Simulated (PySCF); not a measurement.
# Changing the system itself: AlB (triplet)

How does AlB (triplet) answer to another spin, charge, distance or environment?

Program: PySCF 2.14.0. Level of theory: method and basis as typed in the scripts. These are calculated values, not measurements.

2 further runs of the same task are left out: 2 that didn't finish.

**1. Where the work starts**

AlB (triplet): 2 atoms, charge 0, spin multiplicity 3.

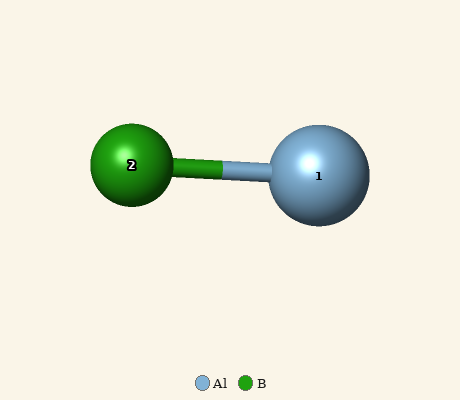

The starting geometry (aluminium light blue, boron green); atoms are numbered from 1 in the order of the file.

**2. The run that the others are compared with**

input.py

```python
from pyscf import gto, dft
from pyscf.geomopt.geometric_solver import optimize

mol = gto.M(
    atom='Al 0 0 0; B 0 0 2.01',
    basis='lanl2dz',
    ecp={'Al': 'lanl2dz'},
    charge=0,
    spin=2,
    symmetry=True,
    verbose=4,
)
mf = dft.ROKS(mol, xc='wb97x')
mf.kernel()
g = mf.nuc_grad_method()
g.grid_response = True
mol_eq = optimize(g.as_scanner(), maxsteps=30)
print('optimised geometry (angstrom)')
print(mol_eq.tostring('raw'))
print('orbital energies (hartree):', mf.mo_energy[..., max(0, mol.nelec[1]-3):mol.nelec[0]+3].round(4))
```

On the command line:

```sh
> OMP_NUM_THREADS=1 python input.py
```

Its log is not repeated here.

Base result: at the starting geometry E(SCF) = -26.616494 Eh, 10 cycles, optimised bond 2.114 Å in 5 steps; the optimisation lowers the energy by 0.054 eV.

The triplet is typed in the script; nothing here shows that it is the ground state.

**3. Charge +1 (doublet)**

Variant 1 changes charge: 0 → 1; spin (2S): 2 → 1.

input.py: that of step 2 with these lines changed.

```diff
@@ -7,4 +7,4 @@
     ecp={'Al': 'lanl2dz'},
-    charge=0,
-    spin=2,
+    charge=1,
+    spin=1,
     symmetry=True,
```

On the command line:

```sh
> OMP_NUM_THREADS=1 python input.py
```

Log:

```text
[lines on the frontier levels of each cycle are left out]
PySCF version 2.14.0

[INPUT] verbose = 4
[INPUT] num. atoms = 2
[INPUT] num. electrons = 7
[INPUT] charge = 1
[INPUT] spin (= nelec alpha-beta = 2S) = 1
[INPUT] symmetry True subgroup None
[INPUT] Mole.unit = angstrom
[INPUT] Symbol           X                Y                Z      unit          X                Y                Z       unit  Magmom
[INPUT]  1 Al     0.000000000000   0.000000000000   0.000000000000 AA    0.000000000000   0.000000000000   0.000000000000 Bohr   0.0
[INPUT]  2 B      0.000000000000   0.000000000000   2.010000000000 AA    0.000000000000   0.000000000000   3.798349510376 Bohr   0.0

nuclear repulsion = 3.94908366358209
point group symmetry = Coov
symmetry origin: [0.         0.         1.05509709]
symmetry axis x: [1. 0. 0.]
symmetry axis y: [0. 1. 0.]
symmetry axis z: [0. 0. 1.]
num. orbitals of irrep A1 = 9
num. orbitals of irrep E1x = 4
num. orbitals of irrep E1y = 4
number of shells = 9
number of NR pGTOs = 37
number of NR cGTOs = 17
basis = lanl2dz
ecp = {'Al': 'lanl2dz'}

******** <class 'pyscf.dft.rks_symm.SymAdaptedROKS'> ********
method = SymAdaptedROKS
initial guess = minao
damping factor = 0
level_shift factor = 0
DIIS = <class 'pyscf.scf.diis.CDIIS'>
diis_start_cycle = 1
diis_space = 8
diis_damp = 0
SCF conv_tol = 1e-09
SCF conv_tol_grad = None
SCF max_cycles = 50
direct_scf = True
direct_scf_tol = 1e-13
num. doubly occ = 3  num. singly occ = 1
XC library pyscf.dft.libxc version 7.0.0
    S. Lehtola, C. Steigemann, M. J.T. Oliveira, and M. A.L. Marques.,  SoftwareX 7, 1–5 (2018)
XC functionals = wb97x
    J.-D. Chai and M. Head-Gordon.,  J. Chem. Phys. 128, 084106 (2008)
radial grids:
    Treutler-Ahlrichs [JCP 102, 346 (1995); DOI:10.1063/1.469408] (M4) radial grids

becke partition: Becke, JCP 88, 2547 (1988); DOI:10.1063/1.454033
pruning grids: <function nwchem_prune>
grids dens level: 3
symmetrized grids: True
atomic radii adjust function: <function treutler_atomic_radii_adjust>
small_rho_cutoff = 0
Freeze 0 electrons in irreps []
    7 free electrons in irreps A1 E1x E1y
Set gradient conv threshold to 3.16228e-05
tot grids = 33232
init E= -25.9383490851616
cycle= 1 E= -26.2844058669505  delta_E= -0.346  |g|= 0.177  |ddm|= 1.49
cycle= 2 E= -26.3251495243535  delta_E= -0.0407  |g|= 0.0407  |ddm|= 0.461
cycle= 3 E= -26.3266438342655  delta_E= -0.00149  |g|= 0.0234  |ddm|= 0.105
cycle= 4 E= -26.3272119285313  delta_E= -0.000568  |g|= 0.00763  |ddm|= 0.0495
cycle= 5 E= -26.3275028330466  delta_E= -0.000291  |g|= 0.00586  |ddm|= 0.041
cycle= 6 E= -26.3275997014529  delta_E= -9.69e-05  |g|= 0.000511  |ddm|= 0.035
cycle= 7 E= -26.3276000338946  delta_E= -3.32e-07  |g|= 7.13e-05  |ddm|= 0.00178
cycle= 8 E= -26.3276000555937  delta_E= -2.17e-08  |g|= 1.55e-05  |ddm|= 0.000594
cycle= 9 E= -26.3276000560339  delta_E= -4.4e-10  |g|= 1.99e-06  |ddm|= 8.08e-05
Extra cycle  E= -26.3276000560372  delta_E= -3.29e-12  |g|= 8.67e-07  |ddm|= 7.96e-06
converged SCF energy = -26.3276000560372
Create scanner for <class 'pyscf.grad.roks.Gradients'>
Create scanner for <class 'pyscf.dft.rks_symm.SymAdaptedROKS'>
input.py

Current date and time:

#|     Arguments passed to driver run_optimizer():      |#
logIni                    <dir>
maxiter                   30
----------------------------------------------------------
Custom engine selected.
Bonds will be generated from interatomic distances less than 1.20 times sum of covalent radii
6 internal coordinates being used (instead of 6 Cartesians)
Internal coordinate system (atoms numbered from 1):
Distance 1-2
Translation-X 1-2
Translation-Y 1-2
Translation-Z 1-2
Rotation-A 1-2
Rotation-B 1-2
Rotation-C 1-2
> ===== Optimization Info: ====
> Job type: Energy minimization
> Maximum number of optimization cycles: 30
> Initial / maximum trust radius (Angstrom): 0.100 / 0.300
> Convergence Criteria:
> Will converge when all 5 criteria are reached:
>  |Delta-E| < 1.00e-06
>  RMS-Grad  < 3.00e-04
>  Max-Grad  < 4.50e-04
>  RMS-Disp  < 1.20e-03
>  Max-Disp  < 1.80e-03
> === End Optimization Info ===

Geometry optimization cycle 1
Cartesian coordinates (Angstrom)
 Atom        New coordinates             dX        dY        dZ
  Al   0.000000   0.000000   0.000000    0.000000  0.000000  0.000000
   B   0.000000   0.000000   2.010000    0.000000  0.000000  0.000000

WARN: Mole.unit (angstrom) is changed to Bohr

New geometry
   1 Al     0.000000000000   0.000000000000   0.000000000000 AA    0.000000000000   0.000000000000   0.000000000000 Bohr
   2 B      0.000000000000   0.000000000000   2.010000000000 AA    0.000000000000   0.000000000000   3.798349510376 Bohr

******** <class 'pyscf.scf.hf.SymAdaptedROKS_Scanner'> ********
method = SymAdaptedROKS_Scanner
initial guess = minao
damping factor = 0
level_shift factor = 0
DIIS = <class 'pyscf.scf.diis.CDIIS'>
diis_start_cycle = 1
diis_space = 8
diis_damp = 0
SCF conv_tol = 1e-09
SCF conv_tol_grad = None
SCF max_cycles = 50
direct_scf = True
direct_scf_tol = 1e-13
num. doubly occ = 3  num. singly occ = 1
XC library pyscf.dft.libxc version 7.0.0
    S. Lehtola, C. Steigemann, M. J.T. Oliveira, and M. A.L. Marques.,  SoftwareX 7, 1–5 (2018)
XC functionals = wb97x
    J.-D. Chai and M. Head-Gordon.,  J. Chem. Phys. 128, 084106 (2008)
radial grids:
    Treutler-Ahlrichs [JCP 102, 346 (1995); DOI:10.1063/1.469408] (M4) radial grids

becke partition: Becke, JCP 88, 2547 (1988); DOI:10.1063/1.454033
pruning grids: <function nwchem_prune>
grids dens level: 3
symmetrized grids: True
atomic radii adjust function: <function treutler_atomic_radii_adjust>
small_rho_cutoff = 0
Freeze 0 electrons in irreps []
    7 free electrons in irreps A1 E1x E1y
Set gradient conv threshold to 3.16228e-05
tot grids = 33232
init E= -26.3276000560372
cycle= 1 E= -26.3276000560377  delta_E= -5.47e-13  |g|= 6.18e-07  |ddm|= 3.47e-06
Extra cycle  E= -26.3276000560379  delta_E= -1.71e-13  |g|= 4.34e-07  |ddm|= 1.73e-06
converged SCF energy = -26.3276000560379

******** <class 'pyscf.grad.rhf.Gradients_Scanner'> for <class 'pyscf.scf.hf.SymAdaptedROKS_Scanner'> ********
unit = Eh/Bohr
grid_response = True
--------------- SymAdaptedROKS_Scanner gradients ---------------
         x                y                z
0 Al     0.0000000000     0.0000000000     0.0697650153
1 B     0.0000000000     0.0000000000    -0.0697650153
----------------------------------------------
cycle 1: E = -26.327600056  dE = -26.3276  norm(grad) = 0.0986626
Step    0 : Gradient = 6.977e-02/6.977e-02 (rms/max) Energy = -26.3276000560
Hessian Eigenvalues: 5.00000e-02 5.00000e-02 5.00000e-02 ... 5.00000e-02 5.00000e-02 1.47005e-01

Geometry optimization cycle 2
Cartesian coordinates (Angstrom)
[... 347 lines left out ...]
XC functionals = wb97x
    J.-D. Chai and M. Head-Gordon.,  J. Chem. Phys. 128, 084106 (2008)
radial grids:
    Treutler-Ahlrichs [JCP 102, 346 (1995); DOI:10.1063/1.469408] (M4) radial grids

becke partition: Becke, JCP 88, 2547 (1988); DOI:10.1063/1.454033
pruning grids: <function nwchem_prune>
grids dens level: 3
symmetrized grids: True
atomic radii adjust function: <function treutler_atomic_radii_adjust>
small_rho_cutoff = 0
Freeze 0 electrons in irreps []
    7 free electrons in irreps A1 E1x E1y
Set gradient conv threshold to 3.16228e-05
tot grids = 33232
init E= -26.3575306325946
cycle= 1 E= -26.3560269177721  delta_E= 0.0015  |g|= 0.00189  |ddm|= 0.0219
cycle= 2 E= -26.3560303012712  delta_E= -3.38e-06  |g|= 0.000503  |ddm|= 0.00302
cycle= 3 E= -26.3560307207117  delta_E= -4.19e-07  |g|= 0.000278  |ddm|= 0.00173
cycle= 4 E= -26.3560308029897  delta_E= -8.23e-08  |g|= 4.8e-05  |ddm|= 0.000516
cycle= 5 E= -26.3560308077945  delta_E= -4.8e-09  |g|= 1.22e-05  |ddm|= 0.000176
cycle= 6 E= -26.3560308080322  delta_E= -2.38e-10  |g|= 2.63e-06  |ddm|= 3.66e-05
Extra cycle  E= -26.3560308080405  delta_E= -8.36e-12  |g|= 6.83e-07  |ddm|= 4.96e-06
converged SCF energy = -26.3560308080405

******** <class 'pyscf.grad.rhf.Gradients_Scanner'> for <class 'pyscf.scf.hf.SymAdaptedROKS_Scanner'> ********
unit = Eh/Bohr
grid_response = True
--------------- SymAdaptedROKS_Scanner gradients ---------------
         x                y                z
0 Al     0.0000000000     0.0000000000     0.0002127989
1 B     0.0000000000     0.0000000000    -0.0002127989
----------------------------------------------
cycle 7: E = -26.356030808  dE = -4.17339e-05  norm(grad) = 0.000300943
Step    6 : Displace = 2.042e-02/2.042e-02 (rms/max) Trust = 3.000e-01 (=) Grad = 2.128e-04/2.128e-04 (rms/max) E (change) = -26.3560308080 (-4.173e-05) Quality = 1.214
Hessian Eigenvalues: 8.78275e-03 5.00000e-02 5.00000e-02 ... 5.00000e-02 5.00000e-02 5.00000e-02

Geometry optimization cycle 8
Cartesian coordinates (Angstrom)
 Atom        New coordinates             dX        dY        dZ
  Al   0.000000   0.000000  -0.381687    0.000000  0.000000 -0.006411
   B   0.000000   0.000000   2.391687    0.000000  0.000000  0.006411
New geometry
   1 Al     0.000000000000   0.000000000000  -0.381686967121 AA    0.000000000000   0.000000000000  -0.721283833174 Bohr
   2 B      0.000000000000   0.000000000000   2.391686967121 AA    0.000000000000   0.000000000000   4.519633343550 Bohr

******** <class 'pyscf.scf.hf.SymAdaptedROKS_Scanner'> ********
method = SymAdaptedROKS_Scanner
initial guess = minao
damping factor = 0
level_shift factor = 0
DIIS = <class 'pyscf.scf.diis.CDIIS'>
diis_start_cycle = 1
diis_space = 8
diis_damp = 0
SCF conv_tol = 1e-09
SCF conv_tol_grad = None
SCF max_cycles = 50
direct_scf = True
direct_scf_tol = 1e-13
num. doubly occ = 3  num. singly occ = 1
XC library pyscf.dft.libxc version 7.0.0
    S. Lehtola, C. Steigemann, M. J.T. Oliveira, and M. A.L. Marques.,  SoftwareX 7, 1–5 (2018)
XC functionals = wb97x
    J.-D. Chai and M. Head-Gordon.,  J. Chem. Phys. 128, 084106 (2008)
radial grids:
    Treutler-Ahlrichs [JCP 102, 346 (1995); DOI:10.1063/1.469408] (M4) radial grids

becke partition: Becke, JCP 88, 2547 (1988); DOI:10.1063/1.454033
pruning grids: <function nwchem_prune>
grids dens level: 3
symmetrized grids: True
atomic radii adjust function: <function treutler_atomic_radii_adjust>
small_rho_cutoff = 0
Freeze 0 electrons in irreps []
    7 free electrons in irreps A1 E1x E1y
Set gradient conv threshold to 3.16228e-05
tot grids = 33232
init E= -26.3564831737813
cycle= 1 E= -26.3560332296356  delta_E= 0.00045  |g|= 0.000581  |ddm|= 0.0067
cycle= 2 E= -26.3560335470303  delta_E= -3.17e-07  |g|= 0.000157  |ddm|= 0.000965
cycle= 3 E= -26.3560335866212  delta_E= -3.96e-08  |g|= 8.51e-05  |ddm|= 0.000539
cycle= 4 E= -26.3560335943818  delta_E= -7.76e-09  |g|= 1.44e-05  |ddm|= 0.000158
cycle= 5 E= -26.3560335947951  delta_E= -4.13e-10  |g|= 3.48e-06  |ddm|= 5.12e-05
Extra cycle  E= -26.3560335948109  delta_E= -1.58e-11  |g|= 9.64e-07  |ddm|= 7.25e-06
converged SCF energy = -26.3560335948109

******** <class 'pyscf.grad.rhf.Gradients_Scanner'> for <class 'pyscf.scf.hf.SymAdaptedROKS_Scanner'> ********
unit = Eh/Bohr
grid_response = True
--------------- SymAdaptedROKS_Scanner gradients ---------------
         x                y                z
0 Al     0.0000000000     0.0000000000     0.0000143808
1 B     0.0000000000     0.0000000000    -0.0000143808
----------------------------------------------
cycle 8: E = -26.3560335948  dE = -2.78677e-06  norm(grad) = 2.03375e-05
Step    7 : Displace = 6.411e-03/6.411e-03 (rms/max) Trust = 3.000e-01 (=) Grad = 1.438e-05/1.438e-05 (rms/max) E (change) = -26.3560335948 (-2.787e-06) Quality = 1.081
Hessian Eigenvalues: 8.18922e-03 5.00000e-02 5.00000e-02 ... 5.00000e-02 5.00000e-02 5.00000e-02

Geometry optimization cycle 9
Cartesian coordinates (Angstrom)
 Atom        New coordinates             dX        dY        dZ
  Al   0.000000   0.000000  -0.382152    0.000000  0.000000 -0.000465
   B   0.000000   0.000000   2.392152    0.000000  0.000000  0.000465
New geometry
   1 Al     0.000000000000   0.000000000000  -0.382151600700 AA    0.000000000000   0.000000000000  -0.722161863386 Bohr
   2 B      0.000000000000   0.000000000000   2.392151600700 AA    0.000000000000   0.000000000000   4.520511373762 Bohr

******** <class 'pyscf.scf.hf.SymAdaptedROKS_Scanner'> ********
method = SymAdaptedROKS_Scanner
initial guess = minao
damping factor = 0
level_shift factor = 0
DIIS = <class 'pyscf.scf.diis.CDIIS'>
diis_start_cycle = 1
diis_space = 8
diis_damp = 0
SCF conv_tol = 1e-09
SCF conv_tol_grad = None
SCF max_cycles = 50
direct_scf = True
direct_scf_tol = 1e-13
num. doubly occ = 3  num. singly occ = 1
XC library pyscf.dft.libxc version 7.0.0
    S. Lehtola, C. Steigemann, M. J.T. Oliveira, and M. A.L. Marques.,  SoftwareX 7, 1–5 (2018)
XC functionals = wb97x
    J.-D. Chai and M. Head-Gordon.,  J. Chem. Phys. 128, 084106 (2008)
radial grids:
    Treutler-Ahlrichs [JCP 102, 346 (1995); DOI:10.1063/1.469408] (M4) radial grids

becke partition: Becke, JCP 88, 2547 (1988); DOI:10.1063/1.454033
pruning grids: <function nwchem_prune>
grids dens level: 3
symmetrized grids: True
atomic radii adjust function: <function treutler_atomic_radii_adjust>
small_rho_cutoff = 0
Freeze 0 electrons in irreps []
    7 free electrons in irreps A1 E1x E1y
Set gradient conv threshold to 3.16228e-05
tot grids = 33232
init E= -26.3560655081569
cycle= 1 E= -26.3560336121633  delta_E= 3.19e-05  |g|= 4.23e-05  |ddm|= 0.000483
cycle= 2 E= -26.3560336138424  delta_E= -1.68e-09  |g|= 1.14e-05  |ddm|= 7.11e-05
cycle= 3 E= -26.3560336140549  delta_E= -2.13e-10  |g|= 6.24e-06  |ddm|= 3.97e-05
Extra cycle  E= -26.3560336140908  delta_E= -3.59e-11  |g|= 1.88e-06  |ddm|= 1.43e-05
converged SCF energy = -26.3560336140908

******** <class 'pyscf.grad.rhf.Gradients_Scanner'> for <class 'pyscf.scf.hf.SymAdaptedROKS_Scanner'> ********
unit = Eh/Bohr
grid_response = True
--------------- SymAdaptedROKS_Scanner gradients ---------------
         x                y                z
0 Al     0.0000000000     0.0000000000     0.0000000227
1 B     0.0000000000     0.0000000000    -0.0000000227
----------------------------------------------
cycle 9: E = -26.3560336141  dE = -1.92799e-08  norm(grad) = 3.20809e-08
Step    8 : Displace = 4.646e-04/4.646e-04 (rms/max) Trust = 3.000e-01 (=) Grad = 2.268e-08/2.268e-08 (rms/max) E (change) = -26.3560336141 (-1.928e-08) Quality = 1.527
Hessian Eigenvalues: 8.18922e-03 5.00000e-02 5.00000e-02 ... 5.00000e-02 5.00000e-02 5.00000e-02
Converged! =D

    #| If this code has benefited your research, please support us by citing: |#
    #| Wang, L.-P.; Song, C.C. (2016) "Geometry optimization made simple with |#
    #| translation and rotation coordinates", J. Chem, Phys. 144, 214108.     |#
    #|                                     |#
optimised geometry (angstrom)
Al          0.00000000        0.00000000       -0.38215160
B           0.00000000        0.00000000        2.39215160
orbital energies (hartree): [-7.206  -0.836  -0.5812 -0.3947 -0.3947 -0.2884 -0.1769]
```

Run time: 5.5 s. Hardware: 1 thread of AMD EPYC 9R45, shared host.

This run: at the starting geometry E(SCF) = -26.327600 Eh (+7.8612 eV from the base), 9 cycles, optimised bond 2.774 Å in 9 steps; the optimisation lowers the energy by 0.774 eV.

Relaxation path:

| step | energy from step 1 (hartree) |
| --- | --- |
| 1 | 0.000000 |
| 2 | -0.017901 |
| 3 | -0.024011 |
| 4 | -0.027062 |
| 5 | -0.028095 |
| 6 | -0.028389 |
| 7 | -0.028431 |
| 8 | -0.028434 |
| 9 | -0.028434 |

The bond:

| bond | before (Å) | after (Å) | change (Å) |
| --- | --- | --- | --- |
| Al1–B2 | 2.010 | 2.774 | +0.764 |

**4. Electric field 0.005 a.u.**

Variant 2 changes electric field: none → 0.005 a.u.; point-group symmetry: on → off; step after the SCF: optimize → analyze.

input.py

```python
from pyscf import gto, dft

mol = gto.M(
    atom='Al 0 0 0; B 0 0 2.01',
    basis='lanl2dz',
    ecp={'Al': 'lanl2dz'},
    charge=0,
    spin=2,
    verbose=4,
)
mf = dft.ROKS(mol, xc='wb97x')
field = 0.005  # electric field along z, atomic units
h = mf.get_hcore() + field*mol.intor('int1e_r')[2]
mf.get_hcore = lambda *args: h
e_nuc = mol.energy_nuc() - field*mol.atom_charges() @ mol.atom_coords()[:, 2]
mf.energy_nuc = lambda *args: e_nuc
mf.kernel()
mf.mulliken_pop()
mf.dip_moment()
print('orbital energies (hartree):', mf.mo_energy[..., max(0, mol.nelec[1]-3):mol.nelec[0]+3].round(4))
```

On the command line:

```sh
> OMP_NUM_THREADS=1 python input.py
```

Log:

```text
[... 4 set-up lines left out, the same as in an earlier log ...]
[INPUT] num. electrons = 8
[INPUT] charge = 0
[INPUT] spin (= nelec alpha-beta = 2S) = 2
[INPUT] symmetry False subgroup None
[... 12 set-up lines left out, the same as in an earlier log ...]
******** <class 'pyscf.dft.roks.ROKS'> ********
method = ROKS
[... 12 set-up lines left out, the same as in an earlier log ...]
num. doubly occ = 3  num. singly occ = 2
[... 10 set-up lines left out, the same as in an earlier log ...]
symmetrized grids: False
[... 4 set-up lines left out, the same as in an earlier log ...]
init E= -25.9383614561118
  HOMO = -0.0388375951389582  LUMO = -0.0177421196833389  gap/eV = 0.57404
cycle= 1 E= -26.5761871289787  delta_E= -0.638  |g|= 0.172  |ddm|= 1.54
  HOMO = -0.144328316704375  LUMO = -0.042117117267209  gap/eV = 2.78131
cycle= 2 E= -26.5844635401885  delta_E= -0.00828  |g|= 0.178  |ddm|= 0.503
  HOMO = -0.161922823488158  LUMO = -0.0584694738473543  gap/eV = 2.81511
cycle= 3 E= -26.6123254330164  delta_E= -0.0279  |g|= 0.0404  |ddm|= 0.275
  HOMO = -0.144723957537941  LUMO = -0.0413086689651743  gap/eV = 2.81407
cycle= 4 E= -26.6139246742972  delta_E= -0.0016  |g|= 0.0195  |ddm|= 0.0605
  HOMO = -0.145720635519544  LUMO = -0.0407106279832683  gap/eV = 2.85747
cycle= 5 E= -26.6145777375554  delta_E= -0.000653  |g|= 0.0129  |ddm|= 0.0483
  HOMO = -0.142582256466412  LUMO = -0.0366449134787916  gap/eV = 2.88270
cycle= 6 E= -26.6149381200859  delta_E= -0.00036  |g|= 0.000985  |ddm|= 0.0627
  HOMO = -0.142505342171817  LUMO = -0.03687758179862  gap/eV = 2.87428
cycle= 7 E= -26.6149393147674  delta_E= -1.19e-06  |g|= 0.000163  |ddm|= 0.00349
  HOMO = -0.142525535048061  LUMO = -0.0367715573148208  gap/eV = 2.87771
cycle= 8 E= -26.6149393943916  delta_E= -7.96e-08  |g|= 2.81e-05  |ddm|= 0.000978
  HOMO = -0.142501848242471  LUMO = -0.036762809613136  gap/eV = 2.87731
cycle= 9 E= -26.6149393956541  delta_E= -1.26e-09  |g|= 5.14e-06  |ddm|= 0.000144
  HOMO = -0.142504117898192  LUMO = -0.0367623248868614  gap/eV = 2.87738
cycle= 10 E= -26.6149393956853  delta_E= -3.12e-11  |g|= 6.41e-07  |ddm|= 2.68e-05
  HOMO = -0.142503724895577  LUMO = -0.0367622029847205  gap/eV = 2.87737
Extra cycle  E= -26.6149393956858  delta_E= -4.41e-13  |g|= 2.98e-07  |ddm|= 1.86e-06
converged SCF energy = -26.6149393956858
 ** Mulliken pop  **
pop of  0 Al 3s           0.92278
pop of  0 Al 4s           0.83986
pop of  0 Al 3px          0.17629
pop of  0 Al 3py          0.17629
pop of  0 Al 3pz          0.22472
pop of  0 Al 4px          0.12005
pop of  0 Al 4py          0.12005
pop of  0 Al 4pz          0.07794
pop of  1 B 1s            1.99899
pop of  1 B 2s            0.80900
pop of  1 B 3s            0.96430
pop of  1 B 2px           0.53822
pop of  1 B 2py           0.53822
pop of  1 B 2pz           0.15828
pop of  1 B 3px           0.16544
pop of  1 B 3py           0.16544
pop of  1 B 3pz           0.00412
 ** Mulliken atomic charges  **
charge of    0Al =      0.34202
charge of    1B =     -0.34202
Dipole moment(X, Y, Z, Debye): -0.00000, -0.00000, -0.16070
orbital energies (hartree): [-6.9066 -0.5586 -0.3352 -0.1425 -0.1425 -0.0368  0.0493  0.0493]
```

It took 0.83 s on 1 thread of AMD EPYC 9R45, shared host.

Result: E(SCF) = -26.614939 Eh (+0.0423 eV from the base), 10 cycles, μ = 0.16 D.

The bond length is a typed value, not an optimised one.

(Part 1 of 3 ends here.)
